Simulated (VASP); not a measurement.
# CaAs2Pd2: structure and properties in VASP, part 2 of 6

Aim: relax CaAs2Pd2 with rev-vdW-DF2, compute its properties on that cell and hold them against experiment. The start is a computed cell from the Materials Project.

VASP 6.6.1; rev-vdW-DF2; plane waves and PAW (Ca_sv, As, Pd).

So far. Step 2 (Full relaxation (rev-vdW-DF2)): It ends with a largest force of 0.005 eV/Å and a pressure of 0.01 GPa.

## 3. Density, ELF and potential (rev-vdW-DF2)

The relaxed cell gets a fresh self-consistent run, on a basis set for its own volume, to fix the density and to check the remaining stress.

Contents of INCAR:

```
SYSTEM = CaAs2Pd2
PREC = Accurate
ENCUT = 400
EDIFF = 1E-06
NELM = 100
ISMEAR = 1
SIGMA = 0.2
LREAL = .FALSE.
ALGO = Normal
GGA = MK
AGGAC = 0
LUSE_VDW = .TRUE.
PARAM1 = 0.1234
PARAM2 = 0.711357
ZAB_VDW = -1.8867
LASPH = .TRUE.
NBANDS = 26
LORBIT = 11
LWAVE = .FALSE.
LCHARG = .TRUE.
ISIF = 2
LELF = .TRUE.
LVHAR = .TRUE.
```

Contents of POSCAR:

```
CaAs2Pd2
1.0
   -2.1586138166      2.1586138166      5.1143084245
    2.1586138166     -2.1586138166      5.1143084245
    2.1586138166      2.1586138166     -5.1143084245
Ca As Pd
1 2 2
Direct
    0.0000000000      0.0000000000      0.0000000000
    0.3790456275      0.3790456275      0.0000000000
    0.6209543725      0.6209543725      0.0000000000
    0.7500000000      0.2500000000      0.5000000000
    0.2500000000      0.7500000000      0.5000000000
```

Contents of KPOINTS:

```
Automatic mesh
0
Gamma
7 7 7
0 0 0
```

PAW data sets: Ca_sv, As and Pd (PBE family, release 64).

Command:

```sh
> mpirun -np 4 vasp_std
```

The program printed:

```text
[banner, memory and clock lines left out]
running    4 mpi-ranks, on    1 nodes
 distrk:  each k-point on    4 cores,    1 groups
 distr:  one band on    1 cores,    4 groups

 POSCAR found type information on POSCAR CaAsPd
 POSCAR found :  3 types and       5 ions
 [... a notice as in an earlier step ...]

 [... a notice as in an earlier step ...]

 LDA part: xc-table for (Slater+PW92), standard interpolation
|                                                                             |
|           W    W    AA    RRRRR   N    N  II  N    N   GGGG   !!!           |
|           W    W   A  A   R    R  NN   N  II  NN   N  G    G  !!!           |
|           W    W  A    A  R    R  N N  N  II  N N  N  G       !!!           |
|           W WW W  AAAAAA  RRRRR   N  N N  II  N  N N  G  GGG   !            |
|           WW  WW  A    A  R   R   N   NN  II  N   NN  G    G                |
|           W    W  A    A  R    R  N    N  II  N    N   GGGG   !!!           |
|                                                                             |
|     The number of bands has been changed from the values supplied in        |
|     The orbitals not found in the WAVECAR file will be initialized with     |
|     random numbers, which is usually adequate. For correlated               |
|     calculations, however, you should redo the groundstate calculation.     |
|     I found NBANDS = 26. Now, NBANDS = 28.                                  |
|                                                                             |

 POSCAR, INCAR and KPOINTS ok, starting setup
 FFT: planning ... GRIDC
 FFT: planning ... GRID_SOFT
 FFT: planning ... GRID
 WAVECAR not read
 entering main loop
       N       E                     dE             d eps       ncg     rms          rms(c)
DAV:   1     0.238615261092E+03    0.23862E+03   -0.16339E+04  2240   0.110E+03
DAV:   2    -0.467997277270E+01   -0.24330E+03   -0.23554E+03  2424   0.283E+02
DAV:   3    -0.156722384881E+02   -0.10992E+02   -0.10814E+02  3120   0.557E+01
DAV:   4    -0.160531831779E+02   -0.38094E+00   -0.37961E+00  3444   0.870E+00
DAV:   5    -0.160577042527E+02   -0.45211E-02   -0.45201E-02  2900   0.925E-01    0.111E+01
DAV:   6    -0.157232026859E+02    0.33450E+00   -0.30138E+00  2704   0.124E+01    0.628E+00
DAV:   7    -0.156045948381E+02    0.11861E+00   -0.65766E-01  2776   0.631E+00    0.366E+00
DAV:   8    -0.155783927866E+02    0.26202E-01   -0.69719E-02  2832   0.177E+00    0.345E-01
DAV:   9    -0.155762570436E+02    0.21357E-02   -0.11124E-02  2624   0.690E-01    0.151E-01
DAV:  10    -0.155763690883E+02   -0.11204E-03   -0.13359E-03  2948   0.214E-01    0.749E-02
DAV:  11    -0.155764187955E+02   -0.49707E-04   -0.20312E-04  2772   0.814E-02    0.200E-02
DAV:  12    -0.155764153299E+02    0.34656E-05   -0.38604E-05  2832   0.444E-02    0.681E-03
DAV:  13    -0.155764152043E+02    0.12553E-06   -0.48478E-06  2632   0.162E-02
   1 F= -.15576415E+02 E0= -.15579360E+02  d E =0.883301E-02
```

Run time: 85 s. Hardware: 4 MPI ranks of AMD EPYC 7R43, shared host; peak memory 1.1 GiB; 5.6 min of CPU time.

Parts of OUTCAR (step 3):

```text
  LATTYP: Found a body centered tetragonal cell.
 ALAT       =     4.3172276332
 C/A-ratio  =     2.3692558554

The static configuration has the point symmetry D_4h.

 Found     40 irreducible k-points:

   k-points           NKPTS =     40   k-points in BZ     NKDIM =     40   number of bands    NBANDS=     28

   NELECT =      40.0000    total number of electrons

 E-fermi :   6.7910

 k-point     1 :       0.0000    0.0000    0.0000
  band No.  band energies     occupation
    ...
     15       4.2328      2.00000
     16       4.6038      2.00000
     17       5.4758      2.00000
     18       5.4758      2.00000
     19       5.4925      2.00000
     20       7.2748     -0.00330
     21       7.2748     -0.00330
     22       7.6088     -0.00000
     23       8.3490     -0.00000
     24      10.1160     -0.00000
    ...

 k-point     2 :       0.1429   -0.0000    0.0000
  band No.  band energies     occupation
    ...
     16       4.4715      2.00000
     17       4.8708      2.00000
     18       5.0043      2.00000
     19       6.1054      2.00001
     20       6.6094      2.02551
     21       7.2172     -0.01023
     22       8.2142     -0.00000
     23       9.0265     -0.00000
     24      10.3259     -0.00000
     25      10.4279     -0.00000
    ...

Total vdW correction in eV:      6.9333142

  Total        0.0337991      0.0337991     -0.0345378      0.0000000     -0.0000000      0.0000000
  in kB        0.5680927      0.5680927     -0.5805086      0.0000000     -0.0000000      0.0000000
  external PRESSURE =       0.1852256 kB  Pullay stress =       0.0000000 kB

 POSITION                                       TOTAL-FORCE (eV/Angst)
 -----------------------------------------------------------------------------------
      0.00000      0.00000      0.00000        -0.000000     -0.000000      0.000000
      0.00000      0.00000      3.87711         0.000000      0.000000      0.005345
      0.00000      0.00000      6.35150        -0.000000     -0.000000     -0.005345
      0.00000      2.15861      2.55715        -0.000000     -0.000000      0.000000
      2.15861      0.00000      2.55715        -0.000000     -0.000000      0.000000
 -----------------------------------------------------------------------------------
    total drift:                                0.000000     -0.000000     -0.000000

  FREE ENERGIE OF THE ION-ELECTRON SYSTEM (eV)
  ---------------------------------------------------
  free  energy   TOTEN  =       -15.5764152043 eV

  energy  without entropy=      -15.5852482143  energy(sigma->0) =      -15.57935954

Total vdW correction in eV:      6.9332582

[... 5 parts as in an earlier step ...]

[... 7 further parts left out ...]
```

This step gave:

```yaml
scf_cycles: 13
bands: 28
pressure: 0.01852 GPa
```

Valence electrons inside each PAW sphere by angular momentum. Sphere charges, by row:

| atom | s (e) | p (e) | d (e) | tot (e) |
| --- | --- | --- | --- | --- |
| Ca1 | 2.025 | 5.836 | 0.256 | 8.116 |
| As2 | 1.224 | 1.464 | 0.079 | 2.767 |
| As3 | 1.224 | 1.464 | 0.079 | 2.767 |
| Pd4 | 0.443 | 0.491 | 8.64 | 9.574 |
| Pd5 | 0.443 | 0.491 | 8.64 | 9.574 |

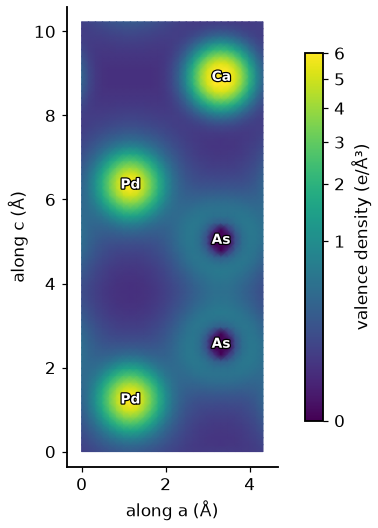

Valence density in the ac plane of the conventional cell at fractional y = 0.000, with atoms of Ca and As and Pd within 0.2 Å of it. It is the smooth field of the valence electrons, not physical close to the nuclei. The map starts off the cell's origin, so that atoms lie inside it. The colour scale is stretched toward low values.

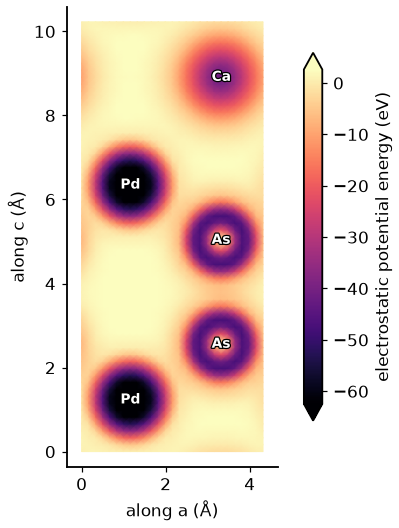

Electrostatic potential energy in the ac plane of the conventional cell at fractional y = 0.000, with atoms of Ca and As and Pd within 0.2 Å of it. With pseudopotentials it is smooth inside the atoms' cores, unlike the true potential. The map starts off the cell's origin, so that atoms lie inside it.

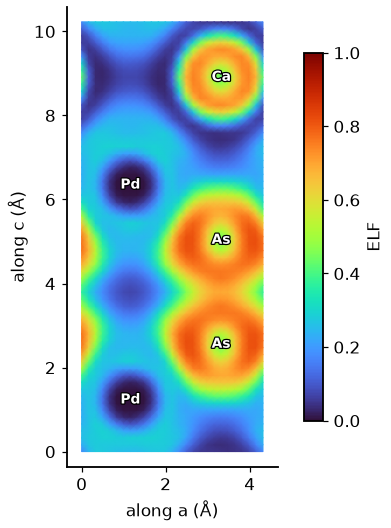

ELF in the ac plane of the conventional cell at fractional y = 0.000, with atoms of Ca and As and Pd within 0.2 Å of it. It is the smooth field of the valence electrons, not physical close to the nuclei. The map starts off the cell's origin, so that atoms lie inside it.

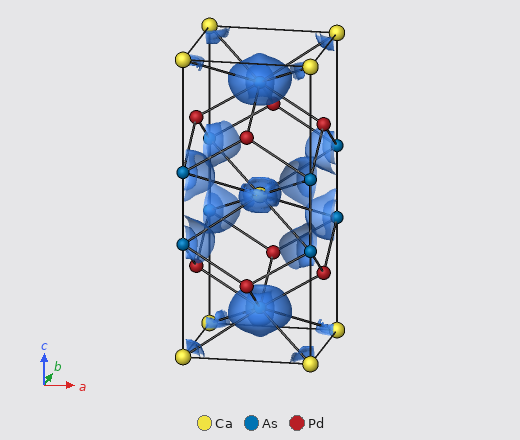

Surface of ELF = 0.74.

In this run the pressure is 0.02 GPa, small enough to go on.

## 4. Band structure (rev-vdW-DF2)

Levels along the symmetry lines show where the bands peak and cross; KPOINTS_OPT computes them in the converged potential.

INCAR: that of step 3 with these lines changed.

```diff
@@ -16,8 +16,6 @@
 LASPH = .TRUE.
-NBANDS = 26
+NBANDS = 35
 LORBIT = 11
 LWAVE = .FALSE.
-LCHARG = .TRUE.
-ISIF = 2
-LELF = .TRUE.
-LVHAR = .TRUE.
+LCHARG = .FALSE.
+KPAR = 4
```

POSCAR is that of step 3.

KPOINTS is that of step 3.

Contents of KPOINTS_OPT:

```
Line mode
16
Line-mode
Reciprocal
  0.00000000   0.00000000   0.00000000 GAMMA
  0.50000000  -0.50000000   0.00000000 X

  0.50000000  -0.50000000   0.00000000 X
  0.50000000  -0.50000000   0.08907300 Y

  0.50000000  -0.50000000   0.08907300 Y
  0.29453650  -0.29453650   0.29453650 S

  0.29453650  -0.29453650   0.29453650 S
  0.00000000   0.00000000   0.00000000 GAMMA

  0.00000000   0.00000000   0.00000000 GAMMA
  0.50000000   0.50000000  -0.50000000 Z

  0.50000000   0.50000000  -0.50000000 Z
  0.70546350   0.29453650  -0.29453650 S1

  0.70546350   0.29453650  -0.29453650 S1
  0.50000000   0.00000000   0.00000000 N

  0.50000000   0.00000000   0.00000000 N
  0.75000000  -0.25000000  -0.25000000 P

  0.75000000  -0.25000000  -0.25000000 P
  0.91092700   0.08907300  -0.50000000 Y1

  0.91092700   0.08907300  -0.50000000 Y1
  0.50000000   0.50000000  -0.50000000 Z

  0.50000000  -0.50000000   0.00000000 X
  0.75000000  -0.25000000  -0.25000000 P
```

Command:

```sh
> mpirun -np 4 vasp_std
```

The program printed:

```text
[banner, memory and clock lines left out]
running    4 mpi-ranks, on    1 nodes
 distrk:  each k-point on    1 cores,    4 groups
 distr:  one band on    1 cores,    1 groups

 POSCAR found type information on POSCAR CaAsPd
 POSCAR found :  3 types and       5 ions
 [... a notice as in an earlier step ...]

 [... a notice as in an earlier step ...]

 LDA part: xc-table for (Slater+PW92), standard interpolation
 POSCAR, INCAR and KPOINTS ok, starting setup
 FFT: planning ... GRIDC
 FFT: planning ... GRID_SOFT
 FFT: planning ... GRID
 WAVECAR not read
 entering main loop
       N       E                     dE             d eps       ncg     rms          rms(c)
DAV:   1     0.241625702982E+03    0.24163E+03   -0.15919E+04  2800   0.877E+02
DAV:   2    -0.608539099270E+01   -0.24771E+03   -0.23607E+03  3167   0.243E+02
DAV:   3    -0.157209335298E+02   -0.96355E+01   -0.94871E+01  3516   0.467E+01
DAV:   4    -0.160551467215E+02   -0.33421E+00   -0.33278E+00  4104   0.652E+00
DAV:   5    -0.160577506710E+02   -0.26039E-02   -0.26037E-02  3309   0.645E-01    0.111E+01
DAV:   6    -0.157285575059E+02    0.32919E+00   -0.20541E+00  3095   0.990E+00    0.635E+00
DAV:   7    -0.156056781676E+02    0.12288E+00   -0.42748E-01  3030   0.498E+00    0.366E+00
DAV:   8    -0.155772874317E+02    0.28391E-01   -0.52724E-02  3204   0.149E+00    0.317E-01
DAV:   9    -0.155763041642E+02    0.98327E-03   -0.49618E-03  3491   0.441E-01    0.145E-01
DAV:  10    -0.155763858241E+02   -0.81660E-04   -0.98412E-04  3512   0.190E-01    0.692E-02
DAV:  11    -0.155764156544E+02   -0.29830E-04   -0.12818E-04  3412   0.620E-02    0.150E-02
DAV:  12    -0.155764150626E+02    0.59178E-06   -0.57497E-06  3272   0.151E-02
   1 F= -.15576415E+02 E0= -.15579361E+02  d E =0.883701E-02
 Start KPOINTS_OPT (optional k-point list driver)
k-point batch [1-40\176]
       N       E                     dE             ncg
DAV:   1     0.683344196999E+04   -0.29904E+05     2800
DAV:   2    -0.291653465943E+04   -0.97500E+04     3209
DAV:   3    -0.327405638716E+04   -0.35752E+03     3536
DAV:   4    -0.328738997339E+04   -0.13334E+02     4161
DAV:   5    -0.328747387677E+04   -0.83903E-01     3320
DAV:   6    -0.328747548998E+04   -0.16132E-02     4116
DAV:   7    -0.328747550148E+04   -0.11498E-04     3252
DAV:   8    -0.328747550184E+04   -0.36213E-06     2676
[...]
k-point batch [161-176\176]
       N       E                     dE             ncg
DAV:   1     0.253469194142E+05   -0.16291E+05     1120
DAV:   2     0.214864796920E+05   -0.38604E+04     1281
DAV:   3     0.213551341146E+05   -0.13135E+03     1397
DAV:   4     0.213502461017E+05   -0.48880E+01     1704
DAV:   5     0.213502124215E+05   -0.33680E-01     1362
DAV:   6     0.213502118366E+05   -0.58496E-03     1637
DAV:   7     0.213502118319E+05   -0.46241E-05     1357
DAV:   8     0.213502118318E+05   -0.16149E-06     1122
```

Wall time 4.2 min (4 MPI ranks); peak memory 2.4 GiB; 17 min of CPU time.

From OUTCAR (step 4):

```text
The static configuration has the point symmetry D_4h.

 Found     40 irreducible k-points:

   k-points           NKPTS =     40   k-points in BZ     NKDIM =     40   number of bands    NBANDS=     35

   NELECT =      40.0000    total number of electrons

 E-fermi :   6.7912

 k-point     1 :       0.0000    0.0000    0.0000
  band No.  band energies     occupation
    ...
     15       4.2332      2.00000
     16       4.6044      2.00000
     17       5.4760      2.00000
     18       5.4760      2.00000
     19       5.4932      2.00000
     20       7.2750     -0.00330
     21       7.2750     -0.00330
     22       7.6086     -0.00000
     23       8.3489     -0.00000
     24      10.1161     -0.00000
    ...

 k-point     2 :       0.1429   -0.0000    0.0000
  band No.  band energies     occupation
    ...
     16       4.4722      2.00000
     17       4.8713      2.00000
     18       5.0046      2.00000
     19       6.1058      2.00001
     20       6.6095      2.02563
     21       7.2174     -0.01023
     22       8.2141     -0.00000
     23       9.0264     -0.00000
     24      10.3260     -0.00000
     25      10.4280     -0.00000
    ...

Total vdW correction in eV:      6.9331790

  Total        0.0130104      0.0130104     -0.0564412      0.0000000      0.0000000      0.0000000
  in kB        0.2186774      0.2186774     -0.9486581      0.0000000      0.0000000      0.0000000
  external PRESSURE =      -0.1704344 kB  Pullay stress =       0.0000000 kB

 POSITION                                       TOTAL-FORCE (eV/Angst)
 -----------------------------------------------------------------------------------
      0.00000      0.00000      0.00000         0.000000      0.000000      0.000000
      0.00000      0.00000      3.87711        -0.000000     -0.000000      0.005062
      0.00000      0.00000      6.35150         0.000000      0.000000     -0.005062
      0.00000      2.15861      2.55715         0.000000      0.000000      0.000000
      2.15861      0.00000      2.55715         0.000000      0.000000      0.000000
 -----------------------------------------------------------------------------------
    total drift:                               -0.000000     -0.000000     -0.000000

  FREE ENERGIE OF THE ION-ELECTRON SYSTEM (eV)
  ---------------------------------------------------
  free  energy   TOTEN  =       -15.5764150626 eV

  energy  without entropy=      -15.5852520773  energy(sigma->0) =      -15.57936073

Total vdW correction in eV:      6.9332371

 total charge
# of ion       s       p       d       tot
------------------------------------------
    1        2.025   5.836   0.256   8.116
    2        1.224   1.464   0.079   2.767
    3        1.224   1.464   0.079   2.767
    4        0.443   0.491   8.640   9.574
    5        0.443   0.491   8.640   9.574
--------------------------------------------------
tot          5.360   9.745  17.695  32.799

[... 7 parts as in an earlier step ...]

[... 5 further parts left out ...]
```

Spin-orbit coupling is off here; it would split degenerate levels.

This step gave:

* SCF cycles: 12
* bands: 35
* pressure: -0.01704 GPa

Electronic bands along the path, in eV, zero at the Fermi level; # counts the bands kept:

```csv
point,#11,#12,#13,#14,#15,#16,#17,#18
Γ,-1.32,-1.32,-1.30,0.48,0.48,0.82,1.56,3.32
X,-2.49,-2.31,-1.22,-1.06,-0.72,1.03,3.30,3.89
Y,-2.53,-1.96,-1.05,-0.84,-0.73,1.20,3.55,3.88
S,-2.87,-0.79,-0.61,-0.57,1.75,2.36,2.52,2.71
Γ,-1.32,-1.32,-1.30,0.48,0.48,0.82,1.56,3.32
Z,-1.65,-1.30,-0.33,0.58,1.42,1.80,2.52,2.52
S1,-2.87,-0.79,-0.61,-0.57,1.75,2.36,2.52,2.71
N,-2.79,-1.91,-0.52,0.50,1.30,1.47,2.65,2.85
P,-2.50,-1.90,-1.90,-0.78,-0.78,0.76,3.71,3.94
Y1,-2.53,-1.96,-1.05,-0.84,-0.73,1.20,3.55,3.88
Z,-1.65,-1.30,-0.33,0.58,1.42,1.80,2.52,2.52
jump to X,-2.49,-2.31,-1.22,-1.06,-0.72,1.03,3.30,3.89
P,-2.50,-1.90,-1.90,-0.78,-0.78,0.76,3.71,3.94
```

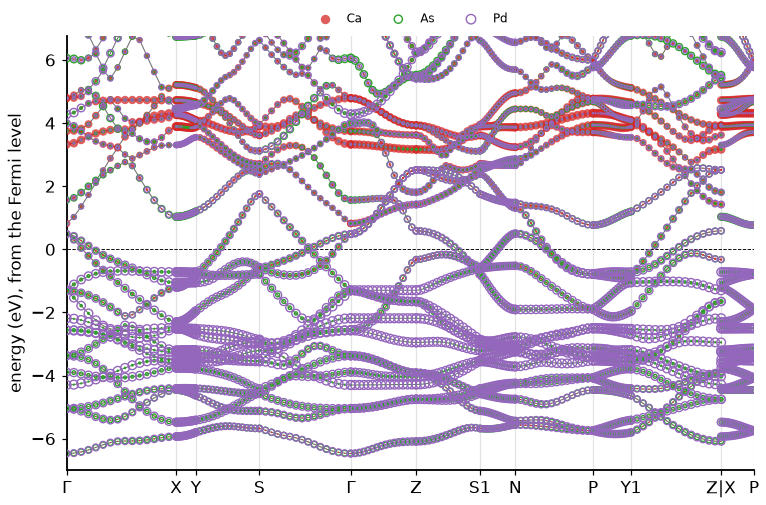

Electronic bands along the path; dots are coloured as in the legend, and their area grows with the weight.

There is no gap at this level.

(Continued in part 3 of 6.)

[Lines on the potential files, build, host, timing and source positions are cut from VASP's logs without a mark.]

[Logs are printed without paths, hosts, clocks, repeated set-up lines and the standing remarks that a program may print on its own settings, such as how far it seeks lower states.]

[Hosts, paths, dates, database ids (printed as entryN), source tags and the programs' standing remarks are cut or masked in the printed files.]

[A measured line is paired with the nearest computed mode of its activity, which favours agreement.]

[In band tables of VASP the shares of atoms and orbitals are scaled to a sum of 1 inside the atoms' spheres.]
